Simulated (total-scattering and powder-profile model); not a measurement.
# Cr₂CuO₄: one structure, two pair distribution functions

Cr₂CuO₄, cubic, space group Fd3̄m (No. 227); a = 8.300 Å (computed by DFT). Both functions were computed from this structure, cut at Q = 24 Å⁻¹.

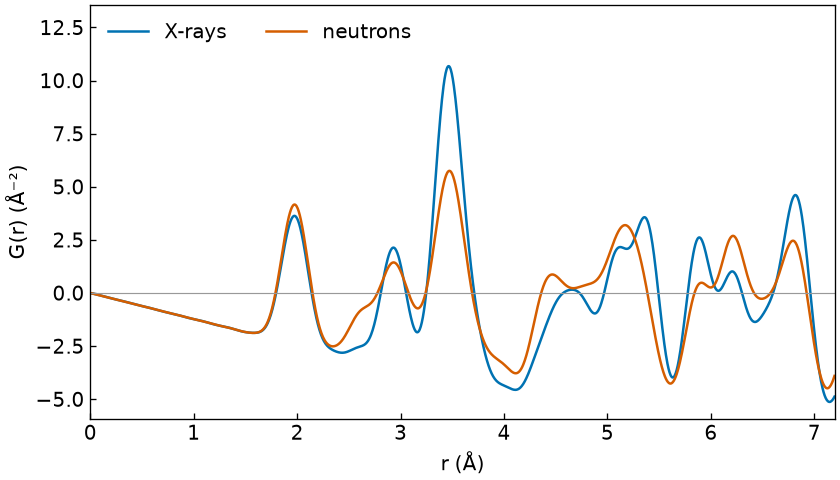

Every pair of atoms contributes at the same distance to both curves, but not with the same weight, since it counts by the product of what both atoms scatter. Cr–Cr pairs, nearest at 2.93 Å, have a weight of 2.38 with X-rays and 0.44 with neutrons (1 would be a pair of average scatterers). X-rays weigh atoms by their electrons (Cu 29, Cr 24 and O 8), neutrons by nuclear scattering lengths (Cu 7.7 fm, Cr 3.6 fm and O 5.8 fm). The structure is taken as given: this run doesn't tell whether it is the form that the compound takes at room conditions.
